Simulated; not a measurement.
## H_F in LiF (Fm-3m): charge-transition levels and formation energies

Charge states of H_F in LiF (Fm-3m), set against the band edges. Model: a cell of 54 host atoms with 1 F taken out and 1 H put in.

Main program and level: unnamed code; place-levels on PBEsol runs: charge-transition levels and formation energies with image-charge correction and potential alignment at the atomic sites; PAW set soft_1.

**1. The starting structure**

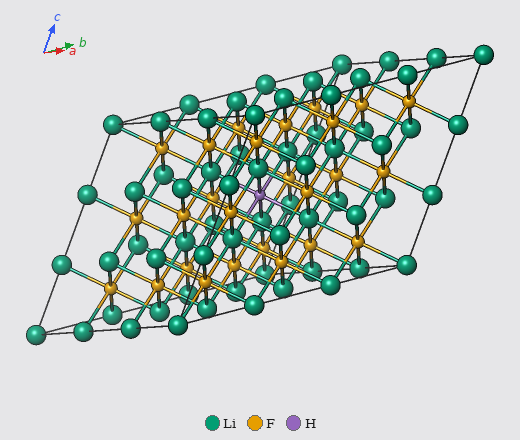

The starting structure, seen slightly off an axis (lithium teal, fluorine orange, hydrogen purple). Bonds to atoms that aren't drawn are left out. Some periodic images of atoms are drawn too.

The cell holds 54 atoms: 27 Li, 26 F and 1 H. Cell: a = 8.499 Å, b = 8.499 Å, c = 8.499 Å, α = 60.0°, β = 60.0°, γ = 60.0°. It derives from LiF (space group Fm-3m). Nearest the centre at fractional (0.500, 0.500, 0.500): H28 at 0.00 Å, Li47 at 2.00 Å, Li45 at 2.00 Å, Li51 at 2.00 Å, Li35 at 2.00 Å, Li33 at 2.00 Å, Li29 at 2.00 Å, F44 at 2.83 Å.

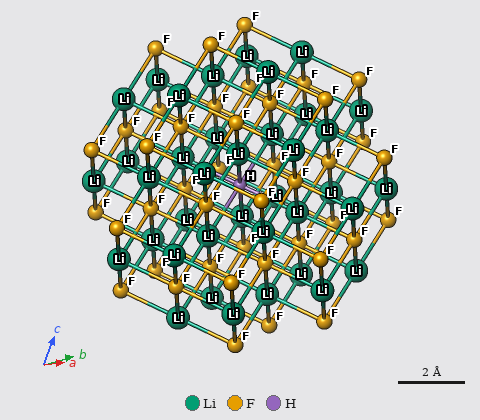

The atoms within 5 Å of the centre.

As a file:

```xyz
54
Lattice="0.0000 6.0099 6.0099 6.0099 0.0000 6.0099 6.0099 6.0099 0.0000" Properties=species:S:1:pos:R:3 pbc="T T T"
Li    0.0000    0.0000    0.0000
F     2.0033    2.0033    2.0033
Li    2.0033    2.0033    0.0000
F     4.0066    4.0066    2.0033
Li    4.0066    4.0066    0.0000
F     6.0099    6.0099    2.0033
Li    2.0033    0.0000    2.0033
F     4.0066    2.0033    4.0066
Li    4.0066    2.0033    2.0033
F     6.0099    4.0066    4.0066
Li    6.0099    4.0066    2.0033
F     8.0132    6.0099    4.0066
Li    4.0066    0.0000    4.0066
F     6.0099    2.0033    6.0099
Li    6.0099    2.0033    4.0066
F     8.0132    4.0066    6.0099
Li    8.0132    4.0066    4.0066
F    10.0165    6.0099    6.0099
Li    0.0000    2.0033    2.0033
F     2.0033    4.0066    4.0066
Li    2.0033    4.0066    2.0033
F     4.0066    6.0099    4.0066
Li    4.0066    6.0099    2.0033
F     6.0099    8.0132    4.0066
Li    2.0033    2.0033    4.0066
F     4.0066    4.0066    6.0099
Li    4.0066    4.0066    4.0066
H     6.0099    6.0099    6.0099
Li    6.0099    6.0099    4.0066
F     8.0132    8.0132    6.0099
Li    4.0066    2.0033    6.0099
F     6.0099    4.0066    8.0132
Li    6.0099    4.0066    6.0099
F     8.0132    6.0099    8.0132
Li    8.0132    6.0099    6.0099
F    10.0165    8.0132    8.0132
Li    0.0000    4.0066    4.0066
F     2.0033    6.0099    6.0099
Li    2.0033    6.0099    4.0066
F     4.0066    8.0132    6.0099
Li    4.0066    8.0132    4.0066
F     6.0099   10.0165    6.0099
Li    2.0033    4.0066    6.0099
F     4.0066    6.0099    8.0132
Li    4.0066    6.0099    6.0099
F     6.0099    8.0132    8.0132
Li    6.0099    8.0132    6.0099
F     8.0132   10.0165    8.0132
Li    4.0066    4.0066    8.0132
F     6.0099    6.0099   10.0165
Li    6.0099    6.0099    8.0132
F     8.0132    8.0132   10.0165
Li    8.0132    8.0132    8.0132
F    10.0165   10.0165   10.0165
```

Screening for the image-charge correction: ε∞ = 2.09, ε0 = 9.46, from a response run on this crystal (DFPT, PBEsol) at that run's own cell.

The cell's shortest repeat is 8.5 Å.

**2. Charge states**

Levels follow from differences of total energies between charge states, each relaxed by itself.

Random displacements of about 0.05 Å break the site symmetry at the start, so that the relaxation can reach a distorted minimum if there is one. Forces are taken at one point at (¼, ¼, ¼). The cell holds 1 electron more than the neutral one, with a uniform background that keeps it neutral on the whole. The electron count is odd, so at least one spin is unpaired; this run locks the moment at 1 μB.

The sampling was tested on the host first: at the k-points planned (1x1x1 shifted 0.25 0.25 0.25) its energy lies 0.006 eV an atom from the dense-mesh value, under the bound of 0.02 eV set for this test; that bounds the host's error, not the defect's.

One of the inputs; charge, spin and start change from state to state.

qm1_M1.relax/input.yaml

```yaml
crystal:
  lattice:
    - [0.0, 2.00329385, 2.00329385]
    - [2.00329385, 0.0, 2.00329385]
    - [2.00329385, 2.00329385, 0.0]
  atoms:
    - { symbol: Li, position: [0.0, 0.0, 0.0] }
    - { symbol: F, position: [0.5, 0.5, 0.5] }
  supercell: [3, 3, 3]
  defects: [{ substitution: { at: 27, symbol: H } }]
total_charge: -1
basis:
  ecutwfc: 420
  xc_grid: 2
hamiltonian:
  xc: pbesol
  pseudopotentials: { kind: paw, paw: { folder: soft_1 }, xc_functional: pbe }
kpoints:
  mp_grid: { grid: [1, 1, 1], shift: [0.25, 0.25, 0.25] }
magnetization:
  spin_polarized: true
  initial_magnetization: 1
  spin_locking: { lock_magnetization: hard }
scf:
  occupations: { method: fixed }
  max_iter: 100
output:
  forces: true
  charged_corrections: { epsilon: 2.09, static_epsilon: 9.46 }
relax:
  f_tol: 0.02
  max_steps: 80
  random_displacement: { amplitude: 0.05, seed: 3658 }
checkpoint:
  write: "../qm1_M1.relax.run"
  compress: false
  write_wavefunctions: true
  write_every: 100000
```

Launch:

```sh
dft run input.yaml --threads 4 --pin off --max-ram 7536MiB --backend cpu --events-out ev --progress --plain --runs-dir out
```

Defect states can disperse in a cell of this size, so the energy is taken again at a 2×2×2 shifted mesh, on the relaxed structure.

The run of this state that the levels use, under PBEsol:

qm1_M1.point/input.yaml

```yaml
crystal:
  checkpoint: "../qm1_M1.relax.run"
  host: checkpoint
total_charge: -1
basis:
  ecutwfc: 420
  xc_grid: 2
hamiltonian:
  xc: pbesol
  pseudopotentials: { kind: paw, paw: { folder: soft_1 }, xc_functional: pbe }
kpoints:
  mp_grid: { grid: [2, 2, 2], shift: [0.5, 0.5, 0.5] }
magnetization:
  spin_polarized: true
  initial_magnetization: 1
  spin_locking: { lock_magnetization: hard }
scf:
  occupations: { method: fermi_dirac, width: 0.01 }
  max_iter: 100
output:
  forces: true
  eigenvalues: true
  charged_corrections:
    epsilon: 2.09
    static_epsilon: 9.46
    defect_position: [0.5, 0.5, 0.5]
  eigenstates: { localisation: true }
  populations: true
  efg: {}
  band_densities: [{ bands: [v1, v1] }, { bands: [c1, c1] }]
  write_density: true
  write_potential: true
  volumetric_format: npy
checkpoint:
  read: "../qm1_M1.relax.run"
  write: "../qm1_M1.point.run"
  compress: false
  write_wavefunctions: false
  write_every: 100000
```

Relaxations under PBEsol at one point at (¼, ¼, ¼); times on 4 threads of Arm Neoverse V1, shared host:

```csv
charge,moment (μB),occupations,outcome,steps,largest displacement against the far atoms (Å),time
−1,1,fixed,converged,4,0.01,28 s
0,0,fixed,converged,4,0.01,13 s
+1,1,fixed,converged,5,0.20,32 s
```

Single points under PBEsol at a 2×2×2 shifted mesh; times on 4 threads of Arm Neoverse V1, shared host:

```csv
charge,moment (μB),occupations,outcome,time
−1,1,fermi-dirac,converged,65 s
0,0,fermi-dirac,converged,27 s
+1,1,fermi-dirac,converged,57 s
```

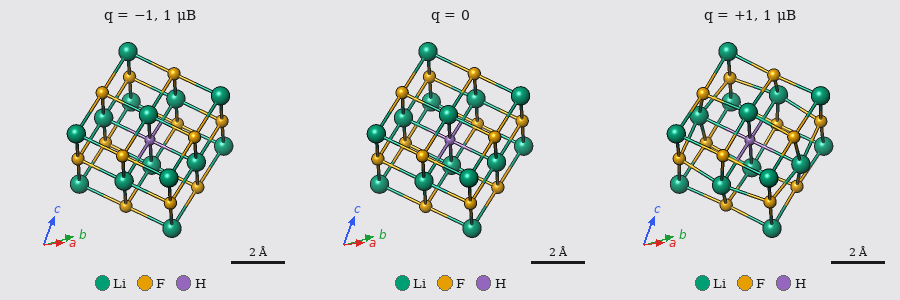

The structures near the centre after relaxation with PBEsol, by charge.

Distances (Å) from H28 to the nearest atoms after relaxation with PBEsol:

```csv
charge,moment (μB),1.,2.,3.,4.,5.,6.
−1,1,Li 2.00,Li 2.00,Li 2.00,Li 2.00,Li 2.01,Li 2.01
0,0,Li 2.01,Li 2.01,Li 2.01,Li 2.01,Li 2.01,Li 2.01
+1,1,Li 2.20,Li 2.20,Li 2.20,Li 2.21,Li 2.21,Li 2.21
```

**3. place-levels, PBEsol**

A charged cell interacts with its images and the background, and its potential has another zero than the host's. place-levels removes the first by a point-charge model, screened by the static dielectric constant since the ions have relaxed around the charge, and the second by comparing potentials at atoms far from the defect.

The host is a run of the defect-free crystal in the same cutoffs, grids and k-points, so that basis and sampling errors cancel in part in the differences. The host is run in a cell of 2 atoms on a matching mesh. Its band edges are searched through the zone by a band path, so the gap is smaller than, or equal to, that on the mesh. Chemical potentials are energies per atom of F (F2 molecule) and H (H2 molecule), run with the same functional and cutoff.

levels.point.yaml

```yaml
host:
  run: host.point.run
states: [qm1_M1.point.run, q0.point.run, qp1_M1.point.run]
geometry_from:
  qm1_M1.point.run: qm1_M1.relax.run
  q0.point.run: q0.relax.run
  qp1_M1.point.run: qp1_M1.relax.run
chemical_potentials:
  F:
    energy: -797.650638
    dataset: "<sha256 of the dataset>"
  H:
    energy: -15.609228
    dataset: "<sha256 of the dataset>"
epsilon: 2.09
static_epsilon: 9.46
vertical:
  - { from: qm1_M1.point.run, to: qm1_M1.point_neutral.run }
  - { from: qp1_M1.point.run, to: qp1_M1.point_neutral.run }
```

Launch:

```sh
dft place-levels levels.point.yaml -- --threads 4 --pin off --max-ram 7536MiB
```

Numbers of over 12 decimals in the logs are rounded to 6 here.

The log of the run:

```text
[... repeated set-up lines and file paths are left out, and long positions are rounded to six places ...]
(+1/0) 1.899 eV above the valence edge, 7.159 eV under the conduction edge
(0/-1) 9.135 eV above the valence edge (+9.790 eV without the band-filling correction), in the conduction band
formation energy of charge +1: +3.250 eV with the Fermi level at the valence edge
formation energy of charge 0: +5.148 eV with the Fermi level at the valence edge
formation energy of charge -1: +14.284 eV with the Fermi level at the valence edge
vertical -1 to 0: no energy, since no alignment is typed
  the change from vertical[0].from (qm1_M1.point.run) to vertical[0].to (qm1_M1.point_neutral.run): by its potential at epsilon 2.09 it is spread over the cell along a vector, with an rms radius of about 5.6 Å (3.3 3.4 3.1 Å across the planes of the cell's [...]
vertical +1 to 0: no energy, since no alignment is typed
  the change from vertical[1].from (qp1_M1.point.run) to vertical[1].to (qp1_M1.point_neutral.run): by its potential at epsilon 2.09 it stands at 0.499 0.500 0.501, with an rms radius of about 0.9 Å (0.5 0.5 0.5 Å across the planes of the cell's vectors); [...]
  edges by pbesol, gap 9.057 eV; the host is sampled to repeats of 17.00 Å
  the defect's cells are sampled to repeats of 17.00 Å, like sampling
  charge +1: -26392.8596 eV with its correction of +0.154 eV, at epsilon 9.46, aligned at sites: -0.1364 eV, mean over 21 atomic sites at or beyond 4.25 Å from the defect at [0.5000, 0.5000, 0.5000], with +0.000000 for the charge's moments and without [...]
  charge 0: +0.000 eV for its dipole among its images, +0.000 omitted
  charge -1: -26379.1775 eV with its correction of +0.390 eV, at epsilon 9.46, aligned at sites: -0.1001 eV, mean over 21 atomic sites at or beyond 4.25 Å from the defect at [0.5000, 0.5000, 0.5000], with +0.000000 for the charge's moments and without [...]
  of states[2] (qp1_M1.point.run): its alignment with the host at atomic sites is doubtful: the cell is too small to show whether the defect's potential has decayed: take a larger one
  of states[1] (q0.point.run): its alignment with the host at atomic sites is doubtful: the cell is too small to show whether the defect's potential has decayed: take a larger one
  of states[0] (qm1_M1.point.run): it parts from the run at its places by a charge that spreads by about 3.4 Å along one vector (1.2 Å or more is wide), by its potential at epsilon 2.09, taken for that of held ions (one typed too small widens it), where the [...]
  of vertical[0].from (qm1_M1.point.run): its moments are held at its close (magnetization.spin_locking), by a field of 0.119 eV a Bohr magneton, and its energy and levels are of the state that this holds: a run that lets them go can end lower; [...]
```

Wall time 0.33 s (4 threads of Arm Neoverse V1, shared host).

Under PBEsol the gap is 9.06 eV, (+1/0) 1.90, (0/−1) 9.14 (outside the gap) (with band filling) eV.

Levels between the charges placed, in eV above the valence top:

```csv
,gap (eV),(+1/0),(0/−1)
PBEsol,9.06,1.90,9.14
```

Corrections by state:

```csv
charge,moment (μB),image terms and alignment (eV),band filling (eV),ε used,"over the lowest of its charge, as the program ranks them, band filling apart (eV)"
+1,1.0,0.154,-,9.46,0.000
0,0.0,0.000,-,-,0.000
−1,1.0,0.390,-0.655,9.46,0.000
```

The charged structures listed were also run neutral, and place-levels reads from each pair, by the potential or the spins, how wide the charge is by which they differ; that can be the carrier of either run.

```csv
charge,rms radius (Å),spread where it is widest against the cell (Å),wide from (Å),reading
+1,0.9,0.53,1.20,narrow
−1,5.6,3.35,1.20,wide
```

The neutral runs of these pairs need not share the spin of the lowest neutral state, and very wide values only mean spread over the cell.

From the program's caveats on the states, each cut to its opening words:

- charge +1 (1 μB), 0, −1 (1 μB): its alignment with the host at atomic sites is doubtful: the cell is too small to show whether the defect's potential has decayed: take a larger one
- charge −1 (1 μB): it parts from the run at its places by a charge that spreads by about 3.4 Å along one vector (1.2 Å or more is wide), by its potential at epsilon 2.09, taken [...]
- charge −1 (1 μB): a band-filling correction moves a carrier to the host's band edge, which changes its energy by -0.655 eV
- charge −1 (1 μB): its moments are held at its close (magnetization.spin_locking), by a field of 0.119 eV a Bohr magneton, and its energy and levels are of the state that this [...]

Chemical potentials of the elements' reference phases, run alike. Formation energies (elemental references), with the Fermi level at the valence top and at the conduction bottom (gap 9.06 eV):

```csv
charge,at valence top (eV),at conduction bottom (eV),correction included (eV)
+1,3.25,12.31,0.15
0,5.15,5.15,0.00
−1,14.28,5.23,-0.26
```

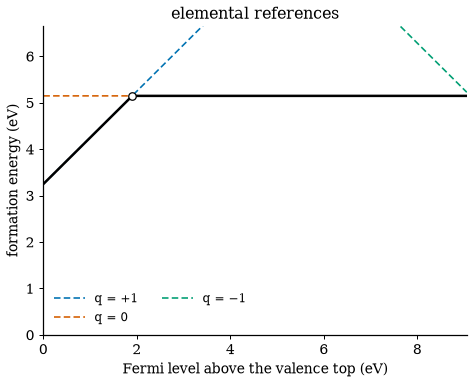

Formation energy against Fermi level; the thick line follows the lowest charge state and circles mark the transition levels.

Charge transition levels, in eV, zero at the valence-band top of the host:

```csv
,conduction bottom,valence top
H_F,9.06,0.00
```

```csv
,level,energy (eV)
H_F,(+1/0),1.90
H_F,(0/−1),9.14
```

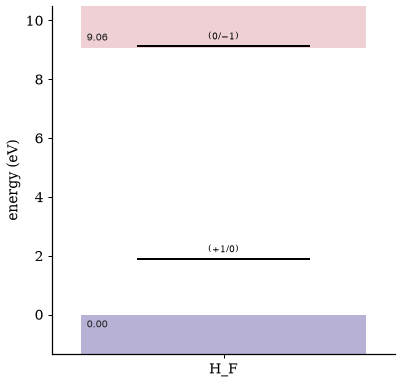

Charge transition levels. Shaded: valence and conduction bands.

**4. The same at the relaxations' own k-points**

The relaxations' own energies give the levels at their sampling, for comparison.

levels.relax_mesh.yaml

```yaml
host:
  run: host.relax.run
states: [qm1_M1.relax.run, q0.relax.run, qp1_M1.relax.run]
chemical_potentials:
  F:
    energy: -797.650638
    dataset: "<sha256 of the dataset>"
  H:
    energy: -15.609228
    dataset: "<sha256 of the dataset>"
```

Launch:

```sh
dft place-levels levels.relax_mesh.yaml -- --threads 4 --pin off --max-ram 7536MiB
```

The log of the run:

```text
(+1/0) 1.827 eV above the valence edge, 7.221 eV under the conduction edge
[...]
formation energy of charge +1: +3.232 eV with the Fermi level at the valence edge
formation energy of charge 0: +5.059 eV with the Fermi level at the valence edge
formation energy of charge -1: +14.186 eV with the Fermi level at the valence edge
  edges by pbesol, gap 9.049 eV; the host is sampled to repeats of 8.50 Å
[... the lines on each state left out ...]
```

Wall time 0.11 s (4 threads).

Levels between neighbouring charges, in eV above the valence top:

```csv
,gap (eV),(+1/0),(0/−1)
"one point at (¼, ¼, ¼)",9.05,1.83,9.13
a 2×2×2 shifted mesh,9.06,1.90,9.14
```

Going from one point at (¼, ¼, ¼) to a 2×2×2 shifted mesh moves the levels that carry no band-filling term by up to 0.07 eV and formation energies against the elements by up to 0.10 eV; band-filling terms, which differ between samplings, are in these energies.

**5. Placing the levels, r2SCAN**

r2SCAN on the same structure is run to see how far the result rests on the functional, though not on the errors that semilocal functionals share; the sampling changes too, to one point at (¼, ¼, ¼), so differences hold both changes.

qm1_M1.r2scan/input.yaml

```yaml
crystal:
  checkpoint: "../qm1_M1.relax.run"
  host: checkpoint
total_charge: -1
basis:
  ecutwfc: 500
  xc_grid: 2
hamiltonian:
  xc: r2scan
  pseudopotentials: { kind: paw, paw: { folder: soft_1 } }
kpoints:
  mp_grid: { grid: [1, 1, 1], shift: [0.25, 0.25, 0.25] }
magnetization:
  spin_polarized: true
  initial_magnetization: 1
  spin_locking: { lock_magnetization: hard }
scf:
  occupations: { method: fermi_dirac, width: 0.01 }
  max_iter: 100
output:
  forces: true
  eigenvalues: true
  charged_corrections:
    epsilon: 2.09
    static_epsilon: 9.46
    defect_position: [0.5, 0.5, 0.5]
checkpoint:
  write: "../qm1_M1.r2scan.run"
  compress: false
  write_wavefunctions: false
  write_every: 100000
```

Run time: 35 s. Hardware: 4 threads; peak memory 1.5 GiB.

levels.r2scan.yaml

```yaml
host:
  run: host.r2scan.run
  levels_from: { run: edges.r2scan.run }
states: [qm1_M1.r2scan.run, q0.r2scan.run, qp1_M1.r2scan.run]
geometry_from:
  qm1_M1.r2scan.run: qm1_M1.relax.run
  q0.r2scan.run: q0.relax.run
  qp1_M1.r2scan.run: qp1_M1.relax.run
chemical_potentials:
  F:
    energy: -806.862156
    dataset: "<sha256 of the dataset>"
  H:
    energy: -15.945394
    dataset: "<sha256 of the dataset>"
```

Launch:

```sh
dft place-levels levels.r2scan.yaml -- --threads 4 --pin off --max-ram 7536MiB
```

The log of the run:

```text
(+1/0) 2.269 eV above the valence edge, 7.949 eV under the conduction edge
[...]
formation energy of charge +1: +3.177 eV with the Fermi level at the valence edge
formation energy of charge 0: +5.446 eV with the Fermi level at the valence edge
formation energy of charge -1: +15.741 eV with the Fermi level at the valence edge
  edges by r2scan of host.levels_from (edges.r2scan.run), its mesh sampled to repeats of 34.00 Å (the valence edge +0.005 eV and the conduction edge -0.218 eV from those of the host's own run), gap 10.218 eV; the host is sampled to repeats of 8.50 Å
[... the lines on each state left out ...]
```

It took 0.23 s on 4 threads.

Under r2SCAN the gap is 10.22 eV, (+1/0) 2.27, (0/−1) 10.29 (outside the gap) (with band filling) eV.

**6. A changed set-up**

In this try the input is made faulty on purpose, to show what that does.

A choice is tested by changing it alone.

levels.try0.yaml is levels.point.yaml with these lines changed:

```diff
-static_epsilon: 9.46
+static_epsilon: 2.09
```

Launch:

```sh
dft place-levels levels.try0.yaml -- --threads 4 --pin off --max-ram 7536MiB
```

The log of the run:

```text
(+1/0) 1.211 eV above the valence edge, 7.846 eV under the conduction edge
[...]
formation energy of charge +1: +3.937 eV with the Fermi level at the valence edge
formation energy of charge 0: +5.148 eV with the Fermi level at the valence edge
formation energy of charge -1: +14.284 eV with the Fermi level at the valence edge
vertical -1 to 0: no energy, since no alignment is typed
vertical +1 to 0: no energy, since no alignment is typed
  edges by pbesol, gap 9.057 eV; the host is sampled to repeats of 17.00 Å
[... the lines on each state left out ...]
```

The job ended after 0.33 s (4 threads of Arm Neoverse V1, shared host).

The change: the electronic dielectric constant for relaxed ions.

Levels in eV above the valence top; the changed ones are not the defect's:

```csv
,gap (eV),(+1/0),(0/−1)
changed,9.06,1.21,9.14
as set up,9.06,1.90,9.14
```

The largest shift is 0.69 eV, band-filling terms included.

**7. Cost and result**

Levels between neighbouring charges, in eV above each run's own valence top:

```csv
,gap (eV),(+1/0),(0/−1),CPU time a state at this stage (restarts are quicker than cold starts)
"PBEsol, 2×2×2 shifted mesh",9.06,1.90,9.14,3.1 min
"r2SCAN on PBEsol structures, (¼, ¼, ¼)",10.22,2.27,10.29,1.7 min
```

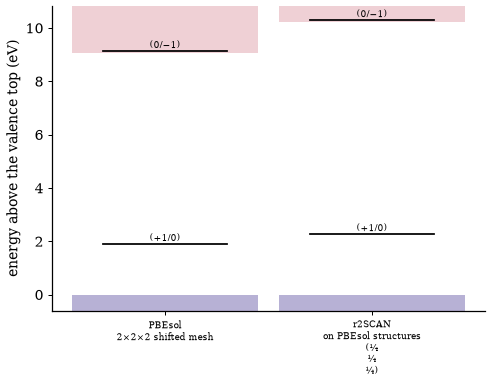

Levels between stable charges at each rung, each against its own band edges (shaded).

**8. Summary of results**

```yaml
gap_of_the_host: 9.06 eV (PBEsol)
level_plus_1_over_0: 1.90 eV above the valence top
level_0_minus_1: 9.14 eV above the valence top, past the conduction bottom (9.79 eV above the valence top without the band-filling term)
lowest_of_the_charges_placed_just_above_the_valence_top_0p02_ev: +1
lowest_of_the_charges_placed_just_below_the_conduction_bottom_0p02_ev: 0
lowest_formation_energy_at_mid_gap_of_the_charges_run_elemental_references: 5.15 eV
```

In words: Of the charges placed (−1, 0 and +1), the lowest changes at 1.90 eV (+1/0) above the valence top, in a gap of 9.06 eV. Charges above +1 were not placed, so these runs say nothing of levels that involve them. States placed: +1 at 1 μB; 0 at 0 μB; −1 at 1 μB. Other spin states or structures, where not listed, weren't placed. The program finds carriers beyond a band edge of the host and adds a band-filling term at charge −1 (-0.65 eV); steps to such a charge show no bound level, and a defect level inside a band would be read the same way. H is taken at its element; compounds, which aren't counted here, bound the chemical potentials and would shift these formation energies. Going from one point at (¼, ¼, ¼) to a 2×2×2 shifted mesh moves the levels that carry no band-filling term by up to 0.07 eV and formation energies against the elements by up to 0.10 eV; band-filling terms, which differ between samplings, are in these energies. The program doubts the alignment of potentials for at least one state, a sign that the cell is small. Keep in mind: the images are only 8.5 Å apart; PBEsol makes the gap too small and tends to spread out bound carriers; where a gas molecule sets a chemical potential or the host's formation energy, its binding is uncorrected; force components of up to 0.11 eV/Å remain in a run at the final settings.

[Logs are printed without paths, hosts, clocks, repeated set-up lines and the standing remarks that a program may print on its own settings, such as how far it seeks lower states.]

[Hosts, paths, dates, database ids (printed as entryN), source tags and the programs' standing remarks are cut or masked in the printed files.]

[Where a table of states has a column of steps, it counts the stored structures, which are thinned; the runs took as many ionic steps or more.]

[A defect's name tells the site on which it was built; relaxed atoms can leave that site.]

[For some hosts the program warned that the k-mesh of the response run may be too coarse for force constants and the static dielectric constant; such warnings are not shown here.]
